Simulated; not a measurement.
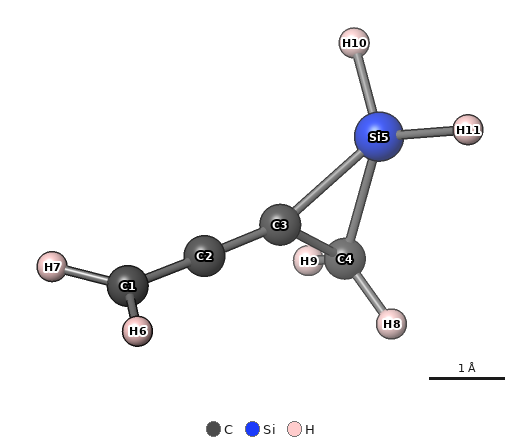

**Figure 1.** The input geometry (ball-and-stick view, seen at a tilt; atoms are numbered from 1 in the order of the input).

## Molecular dynamics of C$_{4}$H$_{6}$Si (part 1 of 2)

The run: molecular dynamics of C$_{4}$H$_{6}$Si, SMILES C=C=C1C[SiH2]1. Method and program: RKS revPBE/def2-SVP.

The geometry comes from this level: PBE0-D4/def2-TZVP. Figures and captions count atoms from 1; the log counts them from 0 in places.

### Input
```yaml
crystal:
  periodic: [false, false, false]
  atoms:
    - {symbol: C, position_ang: [0.487210, 2.302316, 0.941602]}
    - {symbol: C, position_ang: [0.244727, 1.118720, 0.451719]}
    - {symbol: C, position_ang: [0.023510, -0.043955, -0.052605]}
    - {symbol: C, position_ang: [-0.814837, -1.275843, 0.242266]}
    - {symbol: Si, position_ang: [0.251499, -1.368711, -1.275695]}
    - {symbol: H, position_ang: [1.284259, 2.458837, 1.660611]}
    - {symbol: H, position_ang: [-0.103339, 3.163010, 0.646318]}
    - {symbol: H, position_ang: [-0.537133, -1.837164, 1.131904]}
    - {symbol: H, position_ang: [-1.890849, -1.153465, 0.137515]}
    - {symbol: H, position_ang: [-0.368129, -1.242302, -2.612241]}
    - {symbol: H, position_ang: [1.488383, -2.178445, -1.250698]}
basis:
  gaussian: {orbitals: def2-SVP}
hamiltonian: {xc: {name: revPBE}}
md: {timestep: 2 fs, n_steps: 30, ensemble: nve, temperature: 700, initial_velocities: maxwell_boltzmann, seed: 839}
```

Launched with:
```bash
dft run in.yaml --threads 4 --pin off --events-out ev --progress --plain --max-ram 10444MiB
```

### The program's output
```
Functional definition: revPBE
  name "revPBE"
  cite "Zhang & Yang, Phys. Rev. Lett. 80, 890 (1998) doi:10.1103/PhysRevLett.80.890"
  cite "Perdew, Burke & Ernzerhof, Phys. Rev. Lett. 77, 3865 (1996) doi:10.1103/PhysRevLett.77.3865"
  parameter kappa = 1.245
  parameter beta = 0.06672455060314922
  exchange = pbe_x(kappa = kappa, mu = beta*pi^2/3)
  correlation = pbe_c(beta = beta)
1176 factors; their error is unknown
mean field evaluation 1: about -12100.6334 eV, gradient 6.3e1 eV
mean field evaluation 2: about -12074.7476 eV, gradient 1.1e2 eV
mean field evaluation 4: about -12111.4933 eV, gradient 1.5e1 eV
mean field evaluation 8: about -12112.1273 eV, gradient 9.3e-2 eV
mean field evaluation 16: about -12112.0591 eV, gradient 1.0e-4 eV
mean field -12112.05905711 eV, -445.1099605003 hartree, gradient 2.5e-5 eV, S^2 0.000000; 0 other end points of the search recorded, 0 dependent functions left out
the calculation of the forces begins
reference -12112.05910537 eV, -445.1099622738 hartree; 22, 22 occupied and 82, 82 virtual orbitals, 1176 factors
md step     0: t =     0.00 fs  T =   700.0 K  F+E_penalty+E_count = -12112.05905711 eV  E_kin = 0.814338 eV  conserved = -12111.24471912 eV  (29 SCF iters)
these checks for a lower state are left out or cut short: starts, cluster_reference, orbital_swaps, neighbouring_geometries, increment
1176 factors; their error is unknown
mean field -12111.79157593 eV, -445.1001307481 hartree, gradient 9.7e-6 eV, S^2 0.000000; 0 other end points of the search recorded, 0 dependent functions left out
the calculation of the forces begins
reference -12111.79162393 eV, -445.1001325121 hartree; 22, 22 occupied and 82, 82 virtual orbitals, 1176 factors
md step     1: t =     2.00 fs  T =   534.3 K  F+E_penalty+E_count = -12111.79157593 eV  E_kin = 0.621620 eV  conserved = -12111.16995590 eV  (31 SCF iters)
[... from here on the SCF iterations and repeated set-up lines of each step are left out, up to the last step ...]
md step     2: t =     4.00 fs  T =   345.1 K  F+E_penalty+E_count = -12111.54419802 eV  E_kin = 0.401472 eV  conserved = -12111.14272632 eV  (32 SCF iters)
md step     3: t =     6.00 fs  T =   455.2 K  F+E_penalty+E_count = -12111.73879739 eV  E_kin = 0.529579 eV  conserved = -12111.20921852 eV  (32 SCF iters)
md step     4: t =     8.00 fs  T =   250.9 K  F+E_penalty+E_count = -12111.45533357 eV  E_kin = 0.291866 eV  conserved = -12111.16346755 eV  (32 SCF iters)
md step     5: t =    10.00 fs  T =   272.5 K  F+E_penalty+E_count = -12111.53131925 eV  E_kin = 0.317030 eV  conserved = -12111.21428898 eV  (34 SCF iters)
md step     6: t =    12.00 fs  T =   385.8 K  F+E_penalty+E_count = -12111.65457088 eV  E_kin = 0.448806 eV  conserved = -12111.20576509 eV  (32 SCF iters)
md step     7: t =    14.00 fs  T =   300.6 K  F+E_penalty+E_count = -12111.51790896 eV  E_kin = 0.349701 eV  conserved = -12111.16820814 eV  (32 SCF iters)
md step     8: t =    16.00 fs  T =   415.1 K  F+E_penalty+E_count = -12111.68438518 eV  E_kin = 0.482921 eV  conserved = -12111.20146429 eV  (32 SCF iters)
md step     9: t =    18.00 fs  T =   379.7 K  F+E_penalty+E_count = -12111.66271831 eV  E_kin = 0.441714 eV  conserved = -12111.22100396 eV  (32 SCF iters)
md step    10: t =    20.00 fs  T =   370.5 K  F+E_penalty+E_count = -12111.58547396 eV  E_kin = 0.430979 eV  conserved = -12111.15449482 eV  (31 SCF iters)
md step    11: t =    22.00 fs  T =   556.5 K  F+E_penalty+E_count = -12111.86000651 eV  E_kin = 0.647446 eV  conserved = -12111.21256077 eV  (31 SCF iters)
md step    12: t =    24.00 fs  T =   370.7 K  F+E_penalty+E_count = -12111.57881214 eV  E_kin = 0.431212 eV  conserved = -12111.14760023 eV  (31 SCF iters)
md step    13: t =    26.00 fs  T =   394.9 K  F+E_penalty+E_count = -12111.61906581 eV  E_kin = 0.459439 eV  conserved = -12111.15962691 eV  (32 SCF iters)
md step    14: t =    28.00 fs  T =   478.2 K  F+E_penalty+E_count = -12111.78526506 eV  E_kin = 0.556299 eV  conserved = -12111.22896650 eV  (32 SCF iters)
md step    15: t =    30.00 fs  T =   243.3 K  F+E_penalty+E_count = -12111.37853656 eV  E_kin = 0.283074 eV  conserved = -12111.09546276 eV  (32 SCF iters)
md step    16: t =    32.00 fs  T =   314.5 K  F+E_penalty+E_count = -12111.56776557 eV  E_kin = 0.365907 eV  conserved = -12111.20185900 eV  (31 SCF iters)
md step    17: t =    34.00 fs  T =   249.5 K  F+E_penalty+E_count = -12111.44160934 eV  E_kin = 0.290250 eV  conserved = -12111.15135919 eV  (32 SCF iters)
md step    18: t =    36.00 fs  T =   302.8 K  F+E_penalty+E_count = -12111.50184817 eV  E_kin = 0.352204 eV  conserved = -12111.14964383 eV  (30 SCF iters)
md step    19: t =    38.00 fs  T =   500.9 K  F+E_penalty+E_count = -12111.78388918 eV  E_kin = 0.582671 eV  conserved = -12111.20121793 eV  (32 SCF iters)
md step    20: t =    40.00 fs  T =   371.2 K  F+E_penalty+E_count = -12111.58312746 eV  E_kin = 0.431817 eV  conserved = -12111.15131009 eV  (31 SCF iters)
md step    21: t =    42.00 fs  T =   448.3 K  F+E_penalty+E_count = -12111.72812761 eV  E_kin = 0.521578 eV  conserved = -12111.20655010 eV  (31 SCF iters)
md step    22: t =    44.00 fs  T =   523.1 K  F+E_penalty+E_count = -12111.80686487 eV  E_kin = 0.608518 eV  conserved = -12111.19834733 eV  (32 SCF iters)
md step    23: t =    46.00 fs  T =   376.3 K  F+E_penalty+E_count = -12111.59103907 eV  E_kin = 0.437765 eV  conserved = -12111.15327425 eV  (30 SCF iters)
md step    24: t =    48.00 fs  T =   481.1 K  F+E_penalty+E_count = -12111.74361121 eV  E_kin = 0.559735 eV  conserved = -12111.18387627 eV  (32 SCF iters)
md step    25: t =    50.00 fs  T =   489.4 K  F+E_penalty+E_count = -12111.79250687 eV  E_kin = 0.569322 eV  conserved = -12111.22318473 eV  (32 SCF iters)
md step    26: t =    52.00 fs  T =   326.9 K  F+E_penalty+E_count = -12111.52012601 eV  E_kin = 0.380346 eV  conserved = -12111.13978029 eV  (32 SCF iters)
md step    27: t =    54.00 fs  T =   318.9 K  F+E_penalty+E_count = -12111.56133014 eV  E_kin = 0.371031 eV  conserved = -12111.19029905 eV  (32 SCF iters)
md step    28: t =    56.00 fs  T =   162.7 K  F+E_penalty+E_count = -12111.32165706 eV  E_kin = 0.189235 eV  conserved = -12111.13242198 eV  (32 SCF iters)
md step    29: t =    58.00 fs  T =   310.2 K  F+E_penalty+E_count = -12111.52076404 eV  E_kin = 0.360833 eV  conserved = -12111.15993065 eV  (32 SCF iters)
these checks for a lower state are left out or cut short: starts, cluster_reference, orbital_swaps, neighbouring_geometries, increment
1176 factors; their error is unknown
mean field -12111.76260628 eV, -445.0990661331 hartree, gradient 8.7e-6 eV, S^2 0.000000; 0 other end points of the search recorded, 0 dependent functions left out
the calculation of the forces begins
reference -12111.76265423 eV, -445.0990678955 hartree; 22, 22 occupied and 82, 82 virtual orbitals, 1176 factors
1176 factors; their error is unknown
mean field evaluation 256: about -12111.1009 eV, gradient 1.6e1 eV
mean field -12111.76260628 eV, -445.0990661331 hartree, gradient 1.9e-5 eV, S^2 0.000000; 1 other end points of the search recorded, 0 dependent functions left out
the calculation of the forces begins
reference -12111.76265423 eV, -445.0990678955 hartree; 22, 22 occupied and 82, 82 virtual orbitals, 1176 factors
md step    30: t =    60.00 fs  T =   465.7 K  F+E_penalty+E_count = -12111.76260628 eV  E_kin = 0.541736 eV  conserved = -12111.22086981 eV  (31 SCF iters)
```

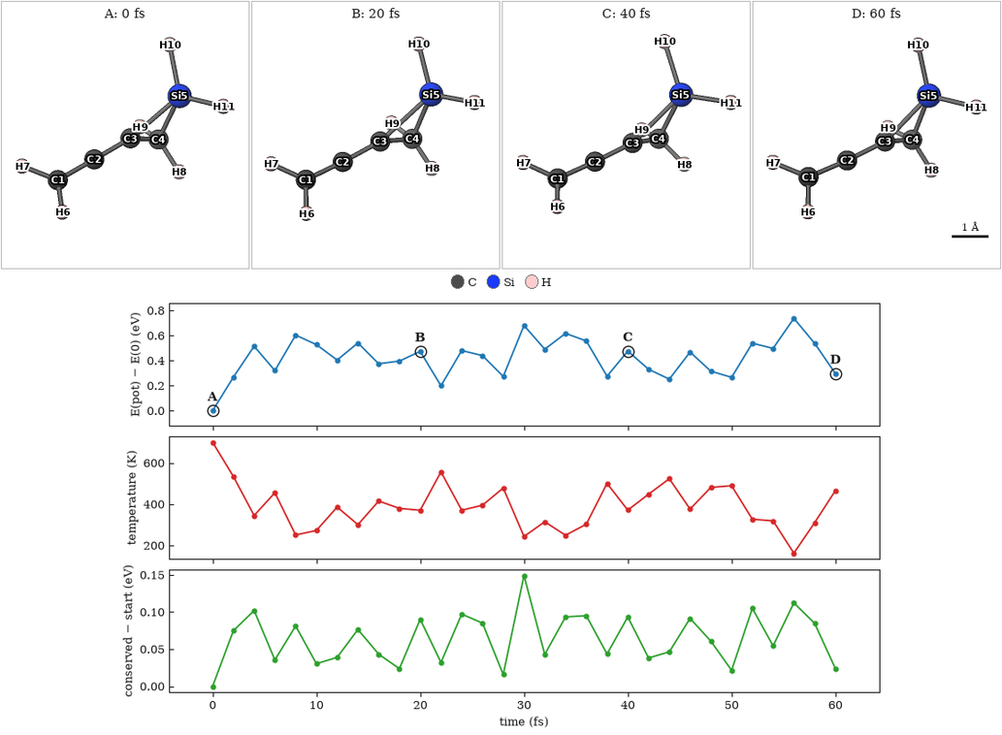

**Figure 2.** Frames of the molecular dynamics (ball-and-stick, seen at a tilt) above the curves, on which the letters mark them. The trajectory kept here has 31 frames over 60 fs. The temperature starts at 700 K, ranges from 163 to 700 K and averages 368 K over the second half. The potential energy ends 0.296 eV above its first value. The conserved quantity stays within 0.15 eV. After an unweighted best fit of the last frame on the first, the root-mean-square displacement is 0.16 Å, and H10 has moved furthest (0.32 Å).

```
Total energy: -12111.76265423 eV, -445.0990678955 hartree
Atom 0 at     0.495572     2.339340     0.843372 Å, force    -0.457894    -1.294907     0.041817 eV/Å
Atom 1 at     0.240638     1.075342     0.483486 Å, force     0.425918     1.974930     0.393611 eV/Å
Atom 2 at     0.076496    -0.124528     0.026303 Å, force    -0.096237    -0.001303     1.020093 eV/Å
Atom 3 at    -0.824175    -1.345219     0.258909 Å, force    -1.687474     1.077773    -0.624505 eV/Å
Atom 4 at     0.236642    -1.311171    -1.285295 Å, force     1.014539    -1.645581    -0.383715 eV/Å
Atom 5 at     1.142173     2.576212     1.674398 Å, force     0.900661    -0.050345     0.539476 eV/Å
Atom 6 at    -0.066157     3.204051     0.521932 Å, force    -0.669985     0.449247    -0.558561 eV/Å
Atom 7 at    -0.780949    -1.962463     1.157594 Å, force     0.751247    -0.490586     0.303305 eV/Å
Atom 8 at    -1.899393    -1.055639     0.169118 Å, force     0.112784    -0.070965    -0.183707 eV/Å
Atom 9 at    -0.041609    -1.010151    -2.693908 Å, force    -0.564359     0.132484    -0.487137 eV/Å
Atom 10 at     1.362059    -2.282265    -1.194866 Å, force     0.270800    -0.080745    -0.060678 eV/Å
Dipole moment:    -0.124920    -0.040885    -0.054687 e Å
```

### Trajectory as extended XYZ (Å, eV, eV/Å), 19 of the 31 frames kept, from step=0 to step=30
```
11
Properties=species:S:1:pos:R:3:forces:R:3 step=0 time_fs=0.0 energy=-12112.05906 temperature=700.0
C     0.4872    2.3023    0.9416    0.1199   0.6048   0.2557
C     0.2447    1.1187    0.4517    0.0637   0.2133   0.0601
C     0.0235   -0.0440   -0.0526   -0.2166  -0.6754  -0.1742
C    -0.8148   -1.2758    0.2423    0.0117   0.0352   0.0064
Si    0.2515   -1.3687   -1.2757    0.2579  -0.3753  -0.6106
H     1.2843    2.4588    1.6606    0.4794   0.1468   0.4475
H    -0.1033    3.1630    0.6463   -0.3373   0.5618  -0.1506
H    -0.5371   -1.8372    1.1319    0.1332  -0.3652   0.5380
H    -1.8908   -1.1535    0.1375   -0.6603   0.0362  -0.0449
H    -0.3681   -1.2423   -2.6122   -0.1491   0.0215  -0.3269
H     1.4884   -2.1784   -1.2507    0.2975  -0.2037  -0.0004
11
Properties=species:S:1:pos:R:3:forces:R:3 step=2 time_fs=4.0 energy=-12111.54420 temperature=345.1
C     0.5074    2.3485    0.9405   -0.3637   0.0499   0.2733
C     0.2390    1.1289    0.4710    0.1537  -0.8020  -0.5904
C     0.0391   -0.0797   -0.0740   -0.1430   2.9521   2.0250
C    -0.7943   -1.2982    0.2302   -2.1492  -1.8888   2.8739
Si    0.2358   -1.3657   -1.2776    1.3024  -1.2110  -0.2790
H     1.2716    2.4882    1.7755   -0.6843   0.0692  -0.9159
H    -0.1415    3.2207    0.5900    0.7773  -0.7096   0.5009
H    -0.6434   -1.9390    1.2889   -0.0011   1.5086  -2.5758
H    -1.9321   -1.2774    0.0496    1.1084   0.3588   0.2425
H    -0.3011   -1.1787   -2.5857   -0.6207   0.0545  -1.3321
H     1.4545   -2.1673   -1.1690    0.6203  -0.3819  -0.2224
11
Properties=species:S:1:pos:R:3:forces:R:3 step=3 time_fs=6.0 energy=-12111.73880 temperature=455.2
C     0.5163    2.3731    0.9415   -0.6760  -1.6624  -0.2620
C     0.2366    1.1303    0.4780    0.3648  -0.3207  -0.4846
C     0.0463   -0.0857   -0.0764   -0.3111   3.2983   2.4048
C    -0.7929   -1.3180    0.2376   -1.7969  -0.9501   1.4245
Si    0.2303   -1.3664   -1.2789    1.4862  -1.4676  -1.2699
H     1.2308    2.5068    1.7882   -0.1552   0.1377  -0.4619
H    -0.1208    3.2134    0.5873    0.2952  -0.0555   0.2396
H    -0.7016   -1.9074    1.2273    0.4706   0.6648  -1.1961
H    -1.8975   -1.3227    0.0175    0.3545   0.5564   0.1039
H    -0.3042   -1.1428   -2.6511   -0.1477  -0.1630  -0.1263
H     1.4754   -2.1854   -1.1385    0.1157  -0.0379  -0.3720
11
Properties=species:S:1:pos:R:3:forces:R:3 step=5 time_fs=10.0 energy=-12111.53132 temperature=272.5
C     0.5266    2.4009    0.9388   -1.0764  -3.1462  -0.9357
C     0.2361    1.1325    0.4883    0.6749   1.1821   0.1144
C     0.0568   -0.0679   -0.0586   -0.7632   1.2587   1.5694
C    -0.8041   -1.3570    0.2509   -0.1397   1.8649  -2.3704
Si    0.2255   -1.3736   -1.2873    1.5623  -1.0158  -1.4531
H     1.1642    2.5627    1.7961    0.7170   0.0911   0.4273
H    -0.0764    3.2292    0.5908   -0.4036   0.6069  -0.2366
H    -0.7421   -1.8742    1.1480    0.8180  -1.3889   2.2699
H    -1.8405   -1.3452   -0.0475   -1.2043   0.6023  -0.1080
H    -0.3141   -1.0972   -2.7585    0.3160  -0.4356   1.2425
H     1.5133   -2.2141   -1.1247   -0.5010   0.3805  -0.5196
```

Time and hardware: the run behind this (11 atoms in its input) took 26 s of wall time on 4 threads of Arm Neoverse V2. The host was shared with other jobs. The program was a development build.
